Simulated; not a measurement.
# Te2Pt (P-3m1): phonon-mediated transition temperature

Wanted: λ, ω_log and Tc of Te2Pt (P-3m1). The cell shown first is a relaxed one, from steps not shown here.

Program: an electronic-structure code. Level of theory: DFT PBE, scalar-relativistic, plane waves, PAW; PAW set soft_1. Results are calculated unless marked as measured.

### 1. The cell after earlier relaxation steps

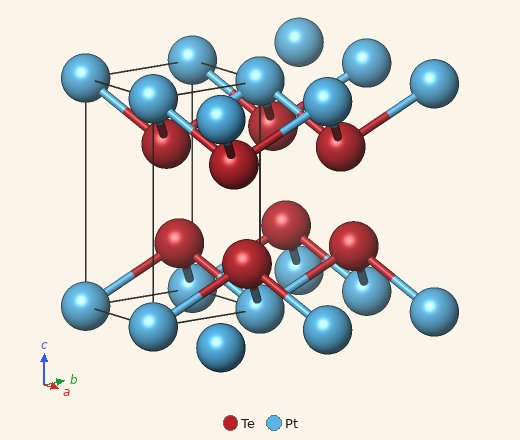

The cell as given, slightly off an axis (tellurium red, platinum blue). 2×2×1 cells are drawn. Bonds to atoms that aren't drawn are left out. Some periodic images of atoms are drawn too.

Structure file:

```cif
data_structure
_symmetry_space_group_name_H-M 'P-3m1'
_symmetry_Int_Tables_number 164
_cell_length_a 4.0915
_cell_length_b 4.0915
_cell_length_c 5.3537
_cell_angle_alpha 90.000
_cell_angle_beta 90.000
_cell_angle_gamma 120.000
_cell_volume 77.62
loop_
_atom_site_label
_atom_site_type_symbol
_atom_site_symmetry_multiplicity
_atom_site_Wyckoff_symbol
_atom_site_fract_x
_atom_site_fract_y
_atom_site_fract_z
_atom_site_occupancy
Te1 Te 2 d 0.33333 0.66667 0.25423 1
Pt1 Pt 1 a 0.00000 0.00000 0.00000 1
```

### 2. Electron–phonon run: q 3×3×2, k 6×6×4, scattering 12×12×8

The run that gives the couplings also evaluates McMillan's and Allen and Dynes's formulas and, where asked, the Eliashberg equations, over a range of μ*.

input.yaml reads:

```yaml
crystal:
  lattice:
    - [4.0915265397, 0.0, 0.0]
    - [-2.0457632698, 3.5433659236, 0.0]
    - [0.0, 0.0, 5.3537283648]
  atoms:
    - { symbol: Te, position: [0.3333333333, 0.6666666667, 0.2542328033] }
    - { symbol: Te, position: [0.6666666667, 0.3333333333, 0.7457671967] }
    - { symbol: Pt, position: [0.0, 0.0, 0.0] }
kpoints:
  mp_grid: { grid: [6, 6, 4] }
hamiltonian:
  xc: pbe
  pseudopotentials: { kind: paw, paw: { folder: soft_1 } }
scf:
  occupations: { method: methfessel_paxton, width: 0.2 }
output:
  eigenvalues: true
phonons:
  method: dfpt
  qmesh: [3, 3, 2]
  temperatures: { t_max: 1000, t_step: 50 }
  qpath:
    path:
      - [[0.0, 0.0, 0.0], [0.5, 0.0, 0.0], [0.33333333, 0.33333333, 0.0], [0.0, 0.0, 0.0], [0.0, 0.0, 0.5], [0.5, 0.0, 0.5], [0.33333333, 0.33333333, 0.5], [0.0, 0.0, 0.5]]
      - [[0.5, 0.0, 0.5], [0.5, 0.0, 0.0]]
      - [[0.33333333, 0.33333333, 0.5], [0.33333333, 0.33333333, 0.0]]
    npoints: 10
  electrical_resistivity:
    mesh: [12, 12, 8]
    temperatures: [20.0, 50.0, 77.0, 100.0, 150.0, 200.0, 300.0, 400.0, 600.0, 800.0]
  superconductivity: { mesh: [12, 12, 8] }
```

Command:

```console
dft run input.yaml --threads 4 --pin off --max-ram 12288MiB --backend cpu --events-out ev --progress --plain --runs-dir out
```

Numbers of over 12 decimals in the logs are rounded to 6 here.

What it wrote:

```text
Warning: phonons: the dynamical matrix that this run interpolates holds no multipole term above the dipole-dipole one, and a site of this crystal is no centre of inversion, so its interpolated transverse optical and acoustic branches and sound speeds can stay off near Gamma, and the density of states and the thermodynamics with them. What a run solves at a wave vector of phonons.qpoints, Gamma apart, where the deck admits one, is free of this, and under fd what a larger phonons.supercell samples
Engine: dft, aarch64-unknown-linux-gnu
Pseudopotentials: kind: paw
Pseudopotential: Te, paw, valence charge 16, recommended cutoff 420 eV (normal), soft_1/Te.paw
Pseudopotential: Pt, paw, valence charge 18, recommended cutoff 420 eV (normal), soft_1/Pt.paw
Functional definition: PBE
  parameter kappa = 0.804
  parameter beta = 0.066725
  exchange = pbe_x(kappa = kappa, mu = beta*pi^2/3)
  correlation = pbe_c(beta = beta)
Crystal: 3 atoms, lattice volume = 77.617 Å³
Basis set: ecut = 420 eV, 1553 PW (Γ), exchange–correlation on 60×60×72 points (8 copies of the dense FFT grid, shifted against one another)
Bands: 30, of which v1, the nominal top of the filled ones, is band 25 counted from 1 (24 counted from 0)
Symmetry: 12 space group operations
k-points: 24 of 144
Non-local potential: Te, projectors of the file, l = 0: 2, l = 1: 2, l = 2: 2, l = 3: 1
Non-local potential: Pt, projectors of the file, l = 0: 3, l = 1: 2, l = 2: 2, l = 3: 1
PAW form: soft (Blöchl's): semilocal exchange-correlation on the pseudo side does not see the compensation charge
PAW one-centre angular grid: Te, 590 points (default); XC on 64 Gauss nodes
PAW one-centre angular grid: Pt, 590 points (default); XC on 64 Gauss nodes
Initial density: superposition of atomic densities (chi_scale 0.1, normalization cell, long waves kept (reshape's long-wave potential 0.01 eV rms))
Initial wavefunctions: pseudopotential atomic-orbital guess
Functional: x = pbe(κ = 0.804, μ = 0.219515), c = pbe(β = 0.066725)
SCF iter   1: F=—  HF=-26486.956719 eV  |F-HF|=—  |Δ(HF+E_count)|=         —  Δρ=7.58e-2  dr2=6.05e0  ethr=3.10e-3  ⟨swp⟩=7.3  Hψ=3260  notcnv=0
preconditioner: auto → LDOS  [metal: Δε(μ)=0.024 eV  Ē_g=8.522 eV  σ=0.200 eV  W_gap=0.10  n_scr=22 (ndim 8)  ℏωp=19.8 eV  f_vac=0.010  D(μ)=0.97/eV (n_scr^D=2)  β→1.0]
SCF iter   2: F=—  HF=-26486.641666 eV  |F-HF|=—  |Δ(HF+E_count)|=   3.15e-1  S|Δr|=    0.00e0  Δρ=5.39e-2  dr2=3.11e0  ethr=3.10e-3  ⟨swp⟩=3.0  Hψ=1725  notcnv=0  defer=7
SCF iter   3: F=—  HF=-26485.985952 eV  |F-HF|=—  |Δ(HF+E_count)|=   6.56e-1  S|Δr|=    0.00e0  Δρ=4.05e-3  dr2=8.11e-3  ethr=3.10e-3  ⟨swp⟩=2.5  Hψ=1613  notcnv=0  defer=8
SCF iter   4: F=—  HF=-26485.985009 eV  |F-HF|=—  |Δ(HF+E_count)|=   9.43e-4  S|Δr|=    0.00e0  Δρ=7.95e-4  dr2=3.86e-4  ethr=1.62e-5  ⟨swp⟩=2.0  Hψ=1374  notcnv=0  defer=8
SCF iter   5: F=—  HF=-26485.985095 eV  |F-HF|=—  |Δ(HF+E_count)|=   8.59e-5  S|Δr|=    0.00e0  Δρ=2.36e-4  dr2=7.43e-5  ethr=7.72e-7  ⟨swp⟩=2.0  Hψ=1217  notcnv=0  defer=8
SCF iter   6: F=—  HF=-26485.985077 eV  |F-HF|=—  |Δ(HF+E_count)|=   1.84e-5  S|Δr|=    0.00e0  Δρ=8.19e-5  dr2=5.46e-6  ethr=1.49e-7  ⟨swp⟩=2.0  Hψ=1216  notcnv=0  defer=8
SCF iter   7: F=—  HF=-26485.985075 eV  |F-HF|=—  |Δ(HF+E_count)|=   1.25e-6  S|Δr|=    0.00e0  Δρ=1.81e-5  dr2=2.33e-7  ethr=1.09e-8  ⟨swp⟩=2.0  Hψ=1185  notcnv=0  defer=8
SCF iter   8: F=—  HF=-26485.985076 eV  |F-HF|=—  |Δ(HF+E_count)|=   4.09e-7  S|Δr|=    0.00e0  Δρ=4.27e-6  dr2=1.64e-8  ethr=4.66e-10  ⟨swp⟩=2.0  Hψ=1227  notcnv=0  defer=8
SCF iter   9: F=—  HF=-26485.985076 eV  |F-HF|=—  |Δ(HF+E_count)|=   9.29e-9  S|Δr|=    0.00e0  Δρ=7.25e-7  dr2=2.16e-10  ethr=3.28e-11  ⟨swp⟩=2.0  Hψ=976  notcnv=0  defer=8
SCF iter  10: F=—  HF=-26485.985076 eV  |F-HF|=—  |Δ(HF+E_count)|=  5.57e-10  S|Δr|=    0.00e0  Δρ=1.28e-7  dr2=1.01e-11  ethr=1.00e-12  ⟨swp⟩=2.0  Hψ=987  notcnv=0  defer=8
[...]
SCF 1 converged in 11 iterations: F = -26485.985076 eV  dr2 = 2.71e-13
  greatest PAW one-centre occupation: 1.000 electrons in one spin orbital (limit 2), on the Pt atom at site 2 (counted from 0), in its partial waves of l = 0
Initial density: read from a saved state, or passed on in memory by an earlier SCF of this step, an earlier step, the calling program or the single point that the run made first
[...]
eigensolver tolerance schedule: the retry pair's looser diagonalisation over-reported the residual by 36008.34 of it (diagonalisation noise at an unbounded share of the residual, at the tolerance the schedule requests for it); recorded, not acted on — ethr = c·dr2/N_el stays at c = 1.0e-1
preconditioner: auto → LDOS  [insulator: Δε(μ)=0.184 eV  Ē_g=8.734 eV  σ=0.200 eV  W_gap=0.63  n_scr=22 (ndim 8)  ℏωp=19.8 eV  f_vac=0.018  D(μ)=0.94/eV (n_scr^D=2)  ε∞_Penn≈6.1  β→1.0]
[...]
SCF 2 converged in 8 iterations: F = -26485.985076 eV  dr2 = 1.54e-12
phonons: the bands overlap, so this run is a metal and interpolates without the dipole-dipole term. If the crystal is really an insulator or semiconductor, its LO-TO splitting is missing
NSCF: frozen V_eff on 24 k-points
WARN: eigensolver did not converge (k=4): 1 band(s) unlocked after 20 sweeps at ethr=1.92e-12 eV (storage-precision floor; scheduled 1.00e-12 eV) (lowest unlocked band 29, counted from 0; max residual 3.24e-5 eV among the unlocked bands, 3.24e-5 eV over every band; other slots of this pass that fall short are told together in one closing line; warning suppressed until the next SCF loop or pass starts)
WARN: eigensolver did not converge in 4 slots of this pass, the one above among them; of largest residual over every band (k=4): 1 band(s) unlocked (lowest unlocked band 29, counted from 0; max residual 3.24e-5 eV among the unlocked bands, 3.24e-5 eV over every band); of lowest unlocked band (k=4): band 29
NSCF: frozen V_eff on 47 k-points
DFPT response loops at q = (0, 0, 0) (fractional): preconditioner auto → Kerker (q_TF=auto, 2.535 Å⁻¹) (partly filled bands, converged f_vac=0.018); β = 1.00, the filter's whole step (`scf.mixing.beta` (0.50) is not read by the response loops under this deck's `scf.mixing.preconditioner`; to damp them name `kerker` or `kerker_dos`, under which they read `scf.mixing.beta`, and type it under 1.00, their step now; both keys bind the ground state too); Broyden in place of MSR1
NSCF: frozen V_eff on 94 k-points
DFPT response loops at q = (0, 0, -0.5) (fractional): mixed as the last ones told, above
NSCF: frozen V_eff on 168 k-points
DFPT response loops at q = (0, 0.333333, 0) (fractional): mixed as the last ones told, above
[...]
77.00      4.4173e0              no      4.3136e0      4.3137e0      4.6247e0        4.7251e0          4.3210e0
    100.00      6.5476e0              no      6.3779e0      6.3779e0      6.8870e0        6.8403e0          6.3844e0
    150.00      1.0929e1              no      1.0623e1      1.0623e1      1.1539e1        1.1271e1          1.0634e1
    200.00      1.5068e1              no      1.4635e1      1.4635e1      1.5934e1        1.5545e1          1.4655e1
    300.00      2.2985e1              no      2.2292e1      2.2292e1      2.4372e1        2.3888e1          2.2354e1
    400.00      3.0621e1              no      2.9639e1      2.9639e1      3.2586e1        3.2121e1          2.9789e1
    600.00      4.5232e1              no      4.3541e1      4.3541e1      4.8613e1        4.8396e1          4.4040e1
    800.00      5.8884e1              no      5.6296e1      5.6296e1      6.4059e1        6.4310e1          5.7395e1
  mean free path at 20 K (of a tensor a third of its trace): 1610 nm by what each carries, 1256 by the Fermi surface alone
  Hall coefficient in a weak field at 20 K (a third of the trace): -8.797e-10 m³/C (as a tensor it moves by 9.1 % between the two finest meshes); by each state's relaxation time: -9.873e-10 m³/C; by a constant relaxation time: -7.074e-10 m³/C
  mean free path at 50 K (of a tensor a third of its trace): 120 nm by what each carries, 99.4 by the Fermi surface alone
  Hall coefficient in a weak field at 50 K (a third of the trace): -6.722e-10 m³/C (as a tensor it moves by 22.2 % between the two finest meshes); by each state's relaxation time: -7.038e-10 m³/C; by a constant relaxation time: -7.099e-10 m³/C
  mean free path at 77 K (of a tensor a third of its trace): 50.9 nm by what each carries, 43.7 by the Fermi surface alone
  Hall coefficient in a weak field at 77 K (a third of the trace): -6.345e-10 m³/C (as a tensor it moves by 21.6 % between the two finest meshes); by each state's relaxation time: -6.600e-10 m³/C; by a constant relaxation time: -7.095e-10 m³/C
  mean free path at 100 K (of a tensor a third of its trace): 33.8 nm by what each carries, 29.5 by the Fermi surface alone
  Hall coefficient in a weak field at 100 K (a third of the trace): -6.224e-10 m³/C (as a tensor it moves by 20.8 % between the two finest meshes); by each state's relaxation time: -6.471e-10 m³/C; by a constant relaxation time: -7.087e-10 m³/C
  mean free path at 150 K (of a tensor a third of its trace): 20.1 nm by what each carries, 17.7 by the Fermi surface alone
  Hall coefficient in a weak field at 150 K (a third of the trace): -6.144e-10 m³/C (as a tensor it moves by 19.4 % between the two finest meshes); by each state's relaxation time: -6.390e-10 m³/C; by a constant relaxation time: -7.062e-10 m³/C
  mean free path at 200 K (of a tensor a third of its trace): 14.6 nm by what each carries, 12.8 by the Fermi surface alone
  Hall coefficient in a weak field at 200 K (a third of the trace): -6.114e-10 m³/C (as a tensor it moves by 17.9 % between the two finest meshes); by each state's relaxation time: -6.367e-10 m³/C; by a constant relaxation time: -7.022e-10 m³/C
  mean free path at 300 K (of a tensor a third of its trace): 9.74 nm by what each carries, 8.41 by the Fermi surface alone
  Hall coefficient in a weak field at 300 K (a third of the trace): -6.009e-10 m³/C (as a tensor it moves by 15.2 % between the two finest meshes); by each state's relaxation time: -6.283e-10 m³/C; by a constant relaxation time: -6.893e-10 m³/C
  mean free path at 400 K (of a tensor a third of its trace): 7.42 nm by what each carries, 6.31 by the Fermi surface alone
  Hall coefficient in a weak field at 400 K (a third of the trace): -5.811e-10 m³/C (as a tensor it moves by 13.7 % between the two finest meshes); by each state's relaxation time: -6.107e-10 m³/C; by a constant relaxation time: -6.702e-10 m³/C
  mean free path at 600 K (of a tensor a third of its trace): 5.21 nm by what each carries, 4.28 by the Fermi surface alone
  Hall coefficient in a weak field at 600 K (a third of the trace): -5.177e-10 m³/C (as a tensor it moves by 15.0 % between the two finest meshes); by each state's relaxation time: -5.522e-10 m³/C; by a constant relaxation time: -6.183e-10 m³/C
  mean free path at 800 K (of a tensor a third of its trace): 4.16 nm by what each carries, 3.29 by the Fermi surface alone
  Hall coefficient in a weak field at 800 K (a third of the trace): -4.401e-10 m³/C (as a tensor it moves by 21.8 % between the two finest meshes); by each state's relaxation time: -4.795e-10 m³/C; by a constant relaxation time: -5.573e-10 m³/C
  the resistivity times a path that all electrons share, by the Fermi surface of the deck's mesh alone (a third of the trace): 1.933e-15 Ω·m²
  not converged in the mesh (λ; λ_tr; the resistivity at 20 K by 38.69 %; the resistivity at 50 K by 45.39 %; the resistivity at 77 K by 46.48 %; the resistivity at 100 K by 46.56 %; the resistivity at 150 K by 46.29 %; the resistivity at 200 K by 45.88 %; the resistivity at 300 K by 45.05 %; the resistivity at 400 K by 44.29 %; the resistivity at 600 K by 42.86 %; the resistivity at 800 K by 41.30 %): between neighb [...]
  vibrations of 18 cells: unjudged by the run; compare a larger repeat
  the changes of the potential over all sites missed a rigid shift's by 0.00 % (the site terms' by 0.00 %)
  at the force constants' own smearing the fine mesh and the k-points of their solves give squared frequencies that differ by 24.7 % of the larger at the most, at (0, 0, -0.5)
--- Superconductivity: potentials and phonons of a 3×3×2 supercell ---
           mesh         λ    ħω_log (meV)  μ* declared at (meV)
        12×12×8    0.3487          10.975               12.943
          6×6×4    0.2598          10.665               12.886
  λ by the species' shares of the modes' patterns: Te 0.2433, Pt 0.1054
  with the Fermi level up to 20.5 meV (the hardest mode) off, states and modes as they are: density of states 0.5788 to 0.6664 /eV of one spin and cell, λ 0.3162 to 0.3687
  transition temperature on the deck's mesh (K), isotropic and anisotropic, restricted to the Fermi surface (FSR) and over the full bandwidth (FBW), and the last with the density of states resolved in a narrower window:
        μ*   McMillan   Allen–Dynes      iso. FSR      iso. FBW    aniso. FSR    aniso. FBW  narrow window
      0.08      0.401         0.406         0.363         0.364         0.404         0.405          0.405
      0.10      0.220         0.223         0.193         0.193         0.224         0.225          0.225
      0.12      0.105         0.106    none_found    none_found         0.111         0.111          0.111
      0.13      0.068         0.068    none_found    none_found    none_found    none_found     none_found
      0.14      0.041         0.041    none_found    none_found    none_found    none_found     none_found
      0.16      0.012         0.012    none_found    none_found    none_found    none_found     none_found
      0.20      0.000         0.000    none_found    none_found    none_found    none_found     none_found
  none_found: no transition down to 0.1 K
  isotope coefficients −∂ln Tc/∂ln M under μ* = 0.13, the force constants as they are, of the isotropic transitions restricted to the Fermi surface and over the full bandwidth: Te - and -, Pt - and -
  gaps at the Fermi level over the full bandwidth under μ* = 0.1, 0.056 K: 0.019 to 0.051 meV
  not converged in the mesh (λ): between neighbouring meshes, the two finest first, λ moves by 25.50 % and the anisotropic transition temperature over the full bandwidth at μ* = 0.13 by nothing (neither mesh has one); converged means that the two finest part by at most 2.00 % and 5.00 %
  vibrations of 18 cells: unjudged by the run; compare a larger repeat
  the changes of the potential over all sites missed a rigid shift's by 0.00 % (the site terms' by 0.00 %)
  at the force constants' own smearing the fine mesh and the k-points of their solves give squared frequencies that differ by 24.7 % of the larger at the most, at (0, 0, -0.5)
[key lines of the parts left out:]
SCF converged after 11 iterations
Free energy (F): -26485.985076 eV
Fermi energy:    12.732779 eV
```

Elapsed: 8.4 min, on 4 threads of Arm Neoverse V2, shared host; peak memory 4.9 GiB.

The column dr2 measures how far the density is from self-consistency, as an energy; F and HF (Harris–Foulkes) agree once it is small.

This step gave:

| Item | Value |
| --- | --- |
| volume per atom | 25.87 Å³/atom |
| metallic on mesh | yes |
| gap on the k-mesh | 0 eV |
| zero point energy | 0.06480 eV/cell |
| share of imaginary modes in the plain interpolation between solved wavevectors | 0 |
| highest frequency, solved or plainly interpolated | 165.1 cm⁻¹ |
| Debye temperature (second moment) | 228 K |
| resistivity at 300 K | 22.99 μΩ cm, mean of the axes |
| coupling constant λ | 0.3487 |
| density of states at the Fermi level | 0.6323 states/eV a spin and cell |
| log mean phonon energy ħω_log | 10.98 meV |
| transport coupling constant λ_tr | 0.3705, 0.3705, 0.3607 (xx, yy, zz) |
| Drude plasma energy | 4.311, 4.311, 4.102 eV (xx, yy, zz) |
| resistivity times mean free path | 18.84, 18.84, 20.3 × 10⁻¹⁶ Ω m² (xx, yy, zz) |
| second-moment phonon energy ħω₂ | 12.94 meV |

An empty cell: under 1 mK by a formula, or no transition down to the floor of the Eliashberg search. Transition temperatures:

```
  μ*  McMillan Tc (K)  Allen–Dynes Tc (K)  isotropic Fermi-surface Tc (K)  isotropic full bandwidth Tc (K)  anisotropic Fermi-surface Tc (K)  anisotropic full bandwidth Tc (K)  anisotropic narrow window Tc (K)
0.08            0.401               0.406                           0.363                            0.364                             0.404                              0.405                             0.405
 0.1             0.22               0.223                           0.193                            0.193                             0.224                              0.225                             0.225
0.12            0.105               0.106                               -                                -                             0.111                              0.111                             0.111
0.13           0.0676              0.0683                               -                                -                                 -                                  -                                 -
0.14           0.0409              0.0414                               -                                -                                 -                                  -                                 -
0.16           0.0118              0.0119                               -                                -                                 -                                  -                                 -
 0.2                -                   -                               -                                -                                 -                                  -                                 -
```

(Part 1 of 2 ends here.)

[Logs are printed without paths, hosts, clocks, repeated set-up lines and the standing remarks that a program may print on its own settings, such as how far it seeks lower states.]

[Hosts, paths, dates, database ids (printed as entryN), source tags and the programs' standing remarks are cut or masked in the printed files.]
